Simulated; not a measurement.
**CH5ClNSi radical: single points with varied inputs**

Aim: run CH5ClNSi radical under a spread of inputs, and see what each costs and gives.

Computed with an electronic-structure code, Gaussian basis. Level: the settings change from run to run.

## (1) The molecule

An earlier PBE0-D4 in a triple-zeta def2 set relaxation fixed the geometry.

SMILES `C[Si](N)Cl`, 9 atoms, charge 0, spin multiplicity 2.

Atoms are counted from 1 here; the program's logs count them from 0.

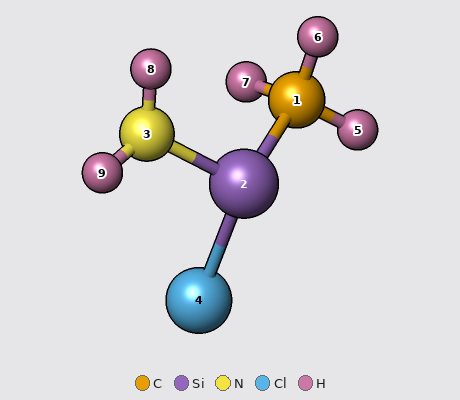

The geometry (carbon amber, silicon purple, nitrogen yellow, chlorine blue, hydrogen pink); atoms are numbered from 1 in the order of the file.

## (2) wB97/aug-cc-pVDZ

This run has restricted open-shell orbitals.

Contents of in.yaml:

```yaml
crystal:
  periodic: [false, false, false]
  atoms:
    - {symbol: C, position_ang: [-0.735581, 0.742208, -0.857589]}
    - {symbol: Si, position_ang: [0.799637, -0.149837, -0.272086]}
    - {symbol: N, position_ang: [0.616045, -0.508133, 1.398880]}
    - {symbol: Cl, position_ang: [0.967735, -1.977469, -1.241867]}
    - {symbol: H, position_ang: [-0.665580, 0.963660, -1.923554]}
    - {symbol: H, position_ang: [-0.856596, 1.685778, -0.319217]}
    - {symbol: H, position_ang: [-1.615361, 0.117224, -0.681002]}
    - {symbol: H, position_ang: [0.319616, 0.221283, 2.029524]}
    - {symbol: H, position_ang: [1.258483, -1.140815, 1.849912]}
basis:
  gaussian: {orbitals: aug-cc-pVDZ}
magnetization: {spin_polarized: false, initial_magnetization: 1}
hamiltonian: {xc: {name: wB97}}
```

On the command line:

```console
> dft run in.yaml --threads 4 --pin off --events-out ev --progress --plain --max-ram 10444MiB
```

Standard output:

```text
Functional definition: wB97
  name "wB97"
  cite "Chai & Head-Gordon, J. Chem. Phys. 128, 084106 (2008) doi:10.1063/1.2834918"
  cite "Becke, J. Chem. Phys. 107, 8554 (1997) doi:10.1063/1.475007"
  parameter omega = 0.4/bohr
  parameter cx1 = 1.13116
  parameter cx2 = -2.74915
  parameter cx3 = 12.0900
  parameter cx4 = -5.71642
  parameter css1 = -2.55352
  parameter css2 = 11.8926
  parameter css3 = -26.9452
  parameter css4 = 17.0927
  parameter cos1 = 3.99051
  parameter cos2 = -17.0066
  parameter cos3 = 1.07292
  parameter cos4 = 8.88211
  # The coefficients of nought are those of the uniform gas.
  exchange = spin_sum(e_x_unif_sr(omega)*poly(b97_u_x, 1, cx1, cx2, cx3, cx4)) + exact_x_lr(omega)
  correlation = spin_sum(e_c_pw_same_spin*poly(b97_u_same, 1, css1, css2, css3, css4))
      + integral(e_c_pw_opposite_spin*poly(b97_u_opposite, 1, cos1, cos2, cos3, cos4))
1444 factors; their error is unknown
700 factors; integrals over basis functions are off by at most 2.8e-5 eV
mean field evaluation 1: about -23003.1040 eV, gradient 5.4e1 eV
mean field evaluation 2: about -23003.3717 eV, gradient 5.0e1 eV
mean field evaluation 4: about -23009.6338 eV, gradient 1.9e0 eV
mean field evaluation 8: about -23009.6570 eV, gradient 5.0e-2 eV
mean field evaluation 16: about -23009.5996 eV, gradient 4.4e-5 eV
mean field -23009.59964063 eV, -845.5871903262 hartree, gradient 1.6e-5 eV, S^2 0.750000; 0 other end points of the search recorded, 0 dependent functions left out
reference -23009.59962471 eV, -845.5871897412 hartree; 25, 24 occupied and 120, 121 virtual orbitals, 1444 factors
Total energy: -23009.59962471 eV, -845.5871897412 hartree
```

It took 7.5 s on 4 threads of Arm Neoverse V1, shared host; peak memory 0.55 GiB.

## (3) SVWN5/def2-SVP

Options: density fitting with def2-universal-jkfit, relativity set to scalar.

Edit in.yaml of step 2 so:

```diff
@@ -13,4 +13,4 @@
 basis:
-  gaussian: {orbitals: aug-cc-pVDZ}
-magnetization: {spin_polarized: false, initial_magnetization: 1}
-hamiltonian: {xc: {name: wB97}}
+  gaussian: {orbitals: def2-SVP, fitting: {mean_field: def2-universal-jkfit}}
+magnetization: {spin_polarized: true, initial_magnetization: 1}
+hamiltonian: {xc: {name: SVWN5}, pseudopotentials: {relativity: scalar}}
```

Same command.

Standard output:

```text
Functional definition: SVWN5
  name "SVWN5"
  cite "Dirac, Proc. Camb. Phil. Soc. 26, 376 (1930) doi:10.1017/S0305004100016108"
  cite "Slater, Phys. Rev. 81, 385 (1951) doi:10.1103/PhysRev.81.385"
  cite "Vosko, Wilk & Nusair, Can. J. Phys. 58, 1200 (1980) doi:10.1139/p80-159"
  exchange = slater_x
  correlation = vwn5_c
498 factors; integrals over basis functions are off by at most 2.4e-1 eV
mean field evaluation 1: about -22942.2924 eV, gradient 5.7e1 eV
mean field evaluation 2: about -22892.5812 eV, gradient 1.0e2 eV
mean field evaluation 4: about -22956.2647 eV, gradient 1.0e1 eV
mean field evaluation 8: about -22956.7709 eV, gradient 2.0e-1 eV
mean field evaluation 16: about -22956.7711 eV, gradient 6.2e-5 eV
mean field -22956.77112157 eV, -843.6457780594 hartree, gradient 6.2e-5 eV, S^2 0.750873; 0 other end points of the search recorded, 0 dependent functions left out
reference -22956.77115244 eV, -843.6457791938 hartree; 25, 24 occupied and 64, 65 virtual orbitals, 498 factors
Total energy: -22956.77115244 eV, -843.6457791938 hartree
Relativity: scalar
```

Run time: 0.55 s. Hardware: 4 threads of Arm Neoverse V1, shared host; peak memory 0.44 GiB.

⟨S²⟩ 0.751.

## (4) B97/6-31G*

Set apart from the defaults: multiplicity 4, density fitting with cc-pVTZ-jkfit.

Edit in.yaml of step 3 so:

```diff
@@ -13,4 +13,4 @@
 basis:
-  gaussian: {orbitals: def2-SVP, fitting: {mean_field: def2-universal-jkfit}}
-magnetization: {spin_polarized: true, initial_magnetization: 1}
-hamiltonian: {xc: {name: SVWN5}, pseudopotentials: {relativity: scalar}}
+  gaussian: {orbitals: "6-31G*", fitting: {mean_field: cc-pVTZ-jkfit}}
+magnetization: {spin_polarized: true, initial_magnetization: 3}
+hamiltonian: {xc: {name: B97}}
```

Launched as before.

Standard output, shortened:

```text
Functional definition: B97
  name "B97"
  cite "Becke, J. Chem. Phys. 107, 8554 (1997) doi:10.1063/1.475007"
[...]
      + integral(e_c_pw_opposite_spin*poly(b97_u_opposite, cos0, cos1, cos2))
550 factors; integrals over basis functions are off by at most 1.6e-1 eV
[...]
mean field -22998.02493266 eV, -845.1618276541 hartree, gradient 1.3e-5 eV, S^2 3.754696; 5 other end points of the search recorded, 0 dependent functions left out
reference -22998.02496377 eV, -845.1618287973 hartree; 26, 23 occupied and 52, 55 virtual orbitals, 550 factors
Total energy: -22998.02496377 eV, -845.1618287973 hartree
```

Wall time 5.5 s (4 threads of Arm Neoverse V1, shared host); peak memory 0.44 GiB.

⟨S²⟩ 3.755.

## (5) SPW92/aug-pcseg-2

Set apart from the defaults: atoms shaken by 0.15 Å.

Contents of in.yaml:

```yaml
crystal:
  periodic: [false, false, false]
  atoms:
    - {symbol: C, position_ang: [-0.550741, 0.756196, -0.873974]}
    - {symbol: Si, position_ang: [0.654301, -0.078256, -0.331692]}
    - {symbol: N, position_ang: [0.652659, -0.403168, 1.450215]}
    - {symbol: Cl, position_ang: [0.804868, -2.078781, -1.074789]}
    - {symbol: H, position_ang: [-0.588044, 1.206249, -1.861897]}
    - {symbol: H, position_ang: [-0.734725, 1.716439, -0.431313]}
    - {symbol: H, position_ang: [-1.448146, 0.088570, -0.589563]}
    - {symbol: H, position_ang: [0.369094, 0.280597, 2.179135]}
    - {symbol: H, position_ang: [1.174169, -1.050422, 1.642743]}
basis:
  gaussian: {orbitals: aug-pcseg-2}
magnetization: {spin_polarized: true, initial_magnetization: 1}
hamiltonian: {xc: {name: SPW92}}
output: {forces: true}
```

The command is unchanged.

Standard output, shortened:

```text
Functional definition: SPW92
  name "SPW92"
  cite "Dirac, Proc. Camb. Phil. Soc. 26, 376 (1930) doi:10.1017/S0305004100016108"
  cite "Slater, Phys. Rev. 81, 385 (1951) doi:10.1103/PhysRev.81.385"
  cite "Perdew & Wang, Phys. Rev. B 45, 13244 (1992) doi:10.1103/PhysRevB.45.13244"
[...]
1348 factors; their error is unknown
[...]
mean field -22915.11358675 eV, -842.1148918910 hartree, gradient 1.9e-5 eV, S^2 0.751073; 0 other end points of the search recorded, 0 dependent functions left out
[...]
reference -22915.11365910 eV, -842.1148945500 hartree; 25, 24 occupied and 282, 283 virtual orbitals, 1348 factors
Total energy: -22915.11365910 eV, -842.1148945500 hartree
Atom 0 at    -0.550741     0.756196    -0.873974 Å, force    -8.839977     4.154521    -2.812589 eV/Å
Atom 1 at     0.654301    -0.078256    -0.331692 Å, force     8.944256    -5.934844     4.973516 eV/Å
Atom 2 at     0.652659    -0.403168     1.450215 Å, force    -8.161376    10.272828    -4.759742 eV/Å
Atom 3 at     0.804868    -2.078781    -1.074789 Å, force    -0.259587     0.809432     0.185685 eV/Å
Atom 4 at    -0.588044     1.206249    -1.861897 Å, force    -0.004521    -0.953987    -0.967160 eV/Å
Atom 5 at    -0.734725     1.716439    -0.431313 Å, force    -0.003843     0.683273     1.444673 eV/Å
Atom 6 at    -1.448146     0.088570    -0.589563 Å, force     0.383564     0.950653    -0.808449 eV/Å
Atom 7 at     0.369094     0.280597     2.179135 Å, force     0.470495    -0.751245    -0.668702 eV/Å
Atom 8 at     1.174169    -1.050422     1.642743 Å, force     7.470988    -9.230631     3.412768 eV/Å
Dipole moment:    -0.352656     0.597907     0.216612 e Å
```

Wall time 3.8 s (4 threads of Arm Neoverse V1, shared host); peak memory 0.55 GiB.

Largest force 13.957 eV/Å, dipole 3.49 D, ⟨S²⟩ 0.751.

## (6) PBE0-DH/ANO-RCC-VTZP

Set apart from the defaults: coordinates scaled by 1.05, the search for lower states set to light.

Contents of in.yaml:

```yaml
crystal:
  periodic: [false, false, false]
  atoms:
    - {symbol: C, position_ang: [-0.772360, 0.779318, -0.900469]}
    - {symbol: Si, position_ang: [0.839619, -0.157329, -0.285691]}
    - {symbol: N, position_ang: [0.646847, -0.533540, 1.468824]}
    - {symbol: Cl, position_ang: [1.016122, -2.076342, -1.303960]}
    - {symbol: H, position_ang: [-0.698859, 1.011843, -2.019732]}
    - {symbol: H, position_ang: [-0.899426, 1.770067, -0.335178]}
    - {symbol: H, position_ang: [-1.696129, 0.123085, -0.715052]}
    - {symbol: H, position_ang: [0.335596, 0.232347, 2.131000]}
    - {symbol: H, position_ang: [1.321407, -1.197856, 1.942408]}
basis:
  gaussian: {orbitals: ANO-RCC-VTZP}
magnetization: {spin_polarized: true, initial_magnetization: 1}
hamiltonian: {xc: {name: PBE0-DH}}
scf: {lower_state_search: light}
output: {forces: true}
```

Same command.

Standard output, shortened:

```text
Functional definition: PBE0-DH
  name "PBE0-DH"
  cite "Brémond & Adamo, J. Chem. Phys. 135, 024106 (2011) doi:10.1063/1.3604569"
  cite "Perdew, Burke & Ernzerhof, Phys. Rev. Lett. 77, 3865 (1996) doi:10.1103/PhysRevLett.77.3865"
[...]
1171 factors; integrals over basis functions are off by at most 1.1e-3 eV
[...]
mean field -23053.87706826 eV, -847.2143557794 hartree, gradient 5.9e-6 eV, S^2 0.754868; 0 other end points of the search recorded, 0 dependent functions left out
12 core orbitals not correlated: weight in the atoms' cores, before any rotation towards them, 1.000 or more for the frozen orbitals, at most 0.000 for the correlated occupied ones
reference -23053.87710162 eV, -847.2143570053 hartree; 13, 12 occupied and 173, 174 virtual orbitals, 1171 factors
second order -23.27403919 eV of doubles, -0.00000000 eV of singles
[...]
Total energy: -23056.78635652 eV, -847.3212701509 hartree
Relativity: scalar
Atom 0 at    -0.772360     0.779318    -0.900469 Å, force    -0.376327     0.128950    -0.104917 eV/Å
Atom 1 at     0.839619    -0.157329    -0.285691 Å, force    -1.158311    -0.844578     0.875590 eV/Å
Atom 2 at     0.646847    -0.533540     1.468824 Å, force     0.692136     0.435431     0.255603 eV/Å
Atom 3 at     1.016122    -2.076342    -1.303960 Å, force    -0.170796     1.283776     0.733765 eV/Å
Atom 4 at    -0.698859     1.011843    -2.019732 Å, force    -0.066169    -0.388184     1.716465 eV/Å
Atom 5 at    -0.899426     1.770067    -0.335178 Å, force     0.232504    -1.519700    -0.826878 eV/Å
Atom 6 at    -1.696129     0.123085    -0.715052 Å, force     1.426662     0.986268    -0.273916 eV/Å
Atom 7 at     0.335596     0.232347     2.131000 Å, force     0.724547    -1.512196    -1.378297 eV/Å
Atom 8 at     1.321407    -1.197856     1.942408 Å, force    -1.304247     1.430233    -0.997414 eV/Å
Dipole moment:    -0.099194     0.453267     0.394379 e Å
```

Wall time 27 s (4 threads of Arm Neoverse V1, shared host); peak memory 1.1 GiB.

Largest force 2.177 eV/Å, dipole 2.92 D, ⟨S²⟩ 0.755.

## (7) CAM-B3LYP/6-31G*

This run has atoms shaken by 0.15 Å, D3(BJ) with three-body dispersion, the search for lower states set to light.

Contents of in.yaml:

```yaml
crystal:
  periodic: [false, false, false]
  atoms:
    - {symbol: C, position_ang: [-0.593477, 0.648841, -0.710905]}
    - {symbol: Si, position_ang: [0.804771, -0.382965, -0.287131]}
    - {symbol: N, position_ang: [0.680552, -0.686883, 1.440916]}
    - {symbol: Cl, position_ang: [0.848947, -2.029830, -1.048916]}
    - {symbol: H, position_ang: [-0.942829, 0.472962, -2.023810]}
    - {symbol: H, position_ang: [-1.045069, 1.479790, -0.434122]}
    - {symbol: H, position_ang: [-1.613984, 0.196081, -0.750012]}
    - {symbol: H, position_ang: [0.386304, -0.064591, 1.865940]}
    - {symbol: H, position_ang: [1.624128, -0.914210, 1.708532]}
basis:
  gaussian: {orbitals: "6-31G*"}
magnetization: {spin_polarized: true, initial_magnetization: 1}
hamiltonian: {xc: {name: CAM-B3LYP}, dispersion: d3bjatm}
scf: {lower_state_search: light}
output: {forces: true}
```

The command is unchanged.

Standard output, shortened:

```text
Functional definition: CAM-B3LYP
  name "CAM-B3LYP"
  cite "Yanai, Tew & Handy, Chem. Phys. Lett. 393, 51 (2004) doi:10.1016/j.cplett.2004.06.011"
  cite "Iikura, Tsuneda, Yanai & Hirao, J. Chem. Phys. 115, 3540 (2001) doi:10.1063/1.1383587"
  cite "Becke, Phys. Rev. A 38, 3098 (1988) doi:10.1103/PhysRevA.38.3098"
  cite "Lee, Yang & Parr, Phys. Rev. B 37, 785 (1988) doi:10.1103/PhysRevB.37.785"
  cite "Vosko, Wilk & Nusair, Can. J. Phys. 58, 1200 (1980) doi:10.1139/p80-159"
[...]
  # Exact exchange under (alpha + beta erf(omega r))/r, Becke's under what is left of 1/r.
[...]
767 factors; integrals over basis functions are off by at most 1.2e-3 eV
264 factors; integrals over basis functions are off by at most 7.1e-6 eV
[...]
mean field -23003.04652765 eV, -845.3463678662 hartree, gradient 7.1e-5 eV, S^2 0.751588; 0 other end points of the search recorded, 0 dependent functions left out
[...]
Total energy: -23003.22799470 eV, -845.3530366573 hartree
Atom 0 at    -0.593477     0.648841    -0.710905 Å, force    -3.535765    -4.568671    -6.963600 eV/Å
Atom 1 at     0.804771    -0.382965    -0.287131 Å, force     0.584385     6.560489     4.484592 eV/Å
Atom 2 at     0.680552    -0.686883     1.440916 Å, force     7.220215   -13.801727   -10.723004 eV/Å
Atom 3 at     0.848947    -2.029830    -1.048916 Å, force     0.059389    -7.283014    -3.904135 eV/Å
Atom 4 at    -0.942829     0.472962    -2.023810 Å, force     2.284403     1.430274     2.911511 eV/Å
Atom 5 at    -1.045069     1.479790    -0.434122 Å, force    -0.336058     5.297788     1.483550 eV/Å
Atom 6 at    -1.613984     0.196081    -0.750012 Å, force     0.387393    -1.711649     1.667789 eV/Å
Atom 7 at     0.386304    -0.064591     1.865940 Å, force    -6.791584    14.357304    10.190129 eV/Å
Atom 8 at     1.624128    -0.914210     1.708532 Å, force     0.127622    -0.280794     0.853167 eV/Å
Dipole moment:    -0.103175     0.270963     0.107302 e Å
```

Wall time 1.9 s (4 threads of Arm Neoverse V1, shared host); peak memory 0.44 GiB.

Largest force 18.910 eV/Å, dipole 1.48 D, ⟨S²⟩ 0.752.

## (8) B3LYP5/aug-pcseg-2

Options: finite nuclei, high accuracy.

Contents of in.yaml:

```yaml
crystal:
  periodic: [false, false, false]
  atoms:
    - {symbol: C, position_ang: [-0.735581, 0.742208, -0.857589]}
    - {symbol: Si, position_ang: [0.799637, -0.149837, -0.272086]}
    - {symbol: N, position_ang: [0.616045, -0.508133, 1.398880]}
    - {symbol: Cl, position_ang: [0.967735, -1.977469, -1.241867]}
    - {symbol: H, position_ang: [-0.665580, 0.963660, -1.923554]}
    - {symbol: H, position_ang: [-0.856596, 1.685778, -0.319217]}
    - {symbol: H, position_ang: [-1.615361, 0.117224, -0.681002]}
    - {symbol: H, position_ang: [0.319616, 0.221283, 2.029524]}
    - {symbol: H, position_ang: [1.258483, -1.140815, 1.849912]}
basis:
  gaussian: {orbitals: aug-pcseg-2, nuclear_model: gaussian}
magnetization: {spin_polarized: true, initial_magnetization: 1}
hamiltonian: {xc: {name: B3LYP5}}
accuracy: high
output: {forces: true}
```

The command is unchanged.

Standard output, shortened:

```text
Functional definition: B3LYP5
  name "B3LYP5"
  cite "Stephens, Devlin, Chabalowski & Frisch, J. Phys. Chem. 98, 11623 (1994) doi:10.1021/j100096a001"
  cite "Becke, Phys. Rev. A 38, 3098 (1988) doi:10.1103/PhysRevA.38.3098"
  cite "Lee, Yang & Parr, Phys. Rev. B 37, 785 (1988) doi:10.1103/PhysRevB.37.785"
  cite "Vosko, Wilk & Nusair, Can. J. Phys. 58, 1200 (1980) doi:10.1139/p80-159"
[...]
4715 factors; integrals over basis functions are off by at most 3.8e-9 eV
[...]
mean field -23008.53537500 eV, -845.5480792856 hartree, gradient 4.0e-8 eV, S^2 0.752145; 0 other end points of the search recorded, 0 dependent functions left out
[...]
reference -23008.53542230 eV, -845.5480810241 hartree; 25, 24 occupied and 282, 283 virtual orbitals, 4715 factors
Total energy: -23008.53542230 eV, -845.5480810241 hartree
Atom 0 at    -0.735581     0.742208    -0.857589 Å, force    -0.147950     0.107837    -0.066097 eV/Å
Atom 1 at     0.799637    -0.149837    -0.272086 Å, force     0.112198     0.195284    -0.018889 eV/Å
Atom 2 at     0.616045    -0.508133     1.398880 Å, force     0.013233    -0.010538     0.144480 eV/Å
Atom 3 at     0.967735    -1.977469    -1.241867 Å, force     0.048360    -0.282122    -0.158857 eV/Å
Atom 4 at    -0.665580     0.963660    -1.923554 Å, force    -0.021827     0.000705     0.052710 eV/Å
Atom 5 at    -0.856596     1.685778    -0.319217 Å, force    -0.009389    -0.038177    -0.032782 eV/Å
Atom 6 at    -1.615361     0.117224    -0.681002 Å, force     0.016576     0.041935    -0.018168 eV/Å
Atom 7 at     0.319616     0.221283     2.029524 Å, force    -0.004056    -0.000346     0.049963 eV/Å
Atom 8 at     1.258483    -1.140815     1.849912 Å, force    -0.007143    -0.014579     0.047638 eV/Å
Dipole moment:    -0.103657     0.358868     0.382922 e Å
```

Run time: 49 s. Hardware: 4 threads of Arm Neoverse V1, shared host; peak memory 3.3 GiB.

Largest force 0.327 eV/Å, dipole 2.57 D, ⟨S²⟩ 0.752.

## (9) B2GP-PLYP/aug-cc-pVTZ

This run has charge +1, multiplicity 1.

Edit in.yaml of step 8 so:

```diff
@@ -13,6 +13,4 @@
 basis:
-  gaussian: {orbitals: aug-pcseg-2, nuclear_model: gaussian}
-magnetization: {spin_polarized: true, initial_magnetization: 1}
-hamiltonian: {xc: {name: B3LYP5}}
-accuracy: high
-output: {forces: true}
+  gaussian: {orbitals: aug-cc-pVTZ}
+total_charge: 1
+hamiltonian: {xc: {name: B2GP-PLYP}}
```

Same command.

Standard output, shortened:

```text
Functional definition: B2GP-PLYP
  name "B2GP-PLYP"
  cite "Karton, Tarnopolsky, Lamère, Schatz & Martin, J. Phys. Chem. A 112, 12868 (2008) doi:10.1021/jp801805p"
  cite "Becke, Phys. Rev. A 38, 3098 (1988) doi:10.1103/PhysRevA.38.3098"
  cite "Lee, Yang & Parr, Phys. Rev. B 37, 785 (1988) doi:10.1103/PhysRevB.37.785"
[...]
1718 factors; integrals over basis functions are off by at most 1.1e-3 eV
[...]
mean field -22985.09286465 eV, -844.6865829205 hartree, gradient 8.8e-7 eV, S^2 0.000000; 0 other end points of the search recorded, 0 dependent functions left out
12 core orbitals not correlated: weight in the atoms' cores, before any rotation towards them, 1.000 or more for the frozen orbitals, at most 0.000 for the correlated occupied ones
reference -22985.09299243 eV, -844.6865876161 hartree; 12, 12 occupied and 283, 283 virtual orbitals, 1718 factors
second order -21.88633569 eV of doubles, -0.00000000 eV of singles
Total energy: -22992.97207327 eV, -844.9761384966 hartree
```

It took 10 s on 4 threads of Arm Neoverse V1, shared host; peak memory 1.1 GiB.

## (10) SPW92/def2-SVPD

Options: the search for lower states set to full.

Edit in.yaml of step 9 so:

```diff
@@ -13,4 +13,5 @@
 basis:
-  gaussian: {orbitals: aug-cc-pVTZ}
-total_charge: 1
-hamiltonian: {xc: {name: B2GP-PLYP}}
+  gaussian: {orbitals: def2-SVPD}
+magnetization: {spin_polarized: true, initial_magnetization: 1}
+hamiltonian: {xc: {name: SPW92}}
+scf: {lower_state_search: full}
```

Launched as before.

Standard output, shortened:

```text
Functional definition: SPW92
  name "SPW92"
  cite "Dirac, Proc. Camb. Phil. Soc. 26, 376 (1930) doi:10.1017/S0305004100016108"
  cite "Slater, Phys. Rev. 81, 385 (1951) doi:10.1103/PhysRev.81.385"
  cite "Perdew & Wang, Phys. Rev. B 45, 13244 (1992) doi:10.1103/PhysRevB.45.13244"
[...]
1168 factors; their error is unknown
[...]
mean field -22907.24642964 eV, -841.8257791998 hartree, gradient 3.1e-5 eV, S^2 0.751023; 5 other end points of the search recorded, 0 dependent functions left out
reference -22907.24647354 eV, -841.8257808131 hartree; 25, 24 occupied and 106, 107 virtual orbitals, 1168 factors
Total energy: -22907.24647354 eV, -841.8257808131 hartree
```

It took 3.1 s on 4 threads of Arm Neoverse V1, shared host; peak memory 0.44 GiB.

⟨S²⟩ 0.751.

## (11) All runs side by side

```
                level  charge  multiplicity  geometry  functions  energy (eV)    time
     wB97/aug-cc-pVDZ       0             2   relaxed        145   -23009.600   7.5 s
       SVWN5/def2-SVP       0             2   relaxed         89   -22956.771  0.55 s
           B97/6-31G*       0             4   relaxed         78   -22998.025   5.5 s
    SPW92/aug-pcseg-2       0             2    shaken        307   -22915.114   3.8 s
 PBE0-DH/ANO-RCC-VTZP       0             2    scaled        198   -23056.786    27 s
     CAM-B3LYP/6-31G*       0             2    shaken         78   -23003.228   1.9 s
   B3LYP5/aug-pcseg-2       0             2   relaxed        307   -23008.535    49 s
B2GP-PLYP/aug-cc-pVTZ       1             1   relaxed        307   -22992.972    10 s
      SPW92/def2-SVPD       0             2   relaxed        131   -22907.246   3.1 s
```

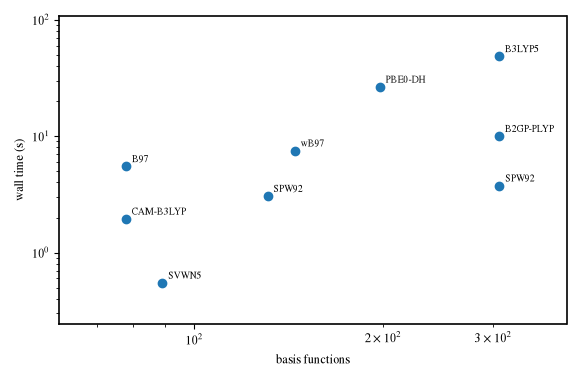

Wall time against the number of basis functions (shared host).

## (12) What came out

| quantity | value |
| --- | --- |
| runs | 9 |
| quickest | SVWN5/def2-SVP, 0.55 s |
| slowest | B3LYP5/aug-pcseg-2, 49 s |
| spread of total energies, same state and geometry | 102.4 eV |

B3LYP5/aug-pcseg-2 took 88 times as long as SVWN5/def2-SVP. The jobs differ in tasks and options as well as level. Total energies at one charge and spin differ by 102 eV between levels, so only differences within one level mean anything. Some of these runs are scalar-relativistic and others not, which shifts the totals of all-electron atoms past neon by eV; core potentials, where a basis has them, take the core out of the total altogether. At the PBE0-D4/def2-TZVP geometry and in the same state, runs without warnings or point charges leave forces up to 0.33 eV/Å (B3LYP5/aug-pcseg-2), against 18.9 eV/Å where the atoms were moved.
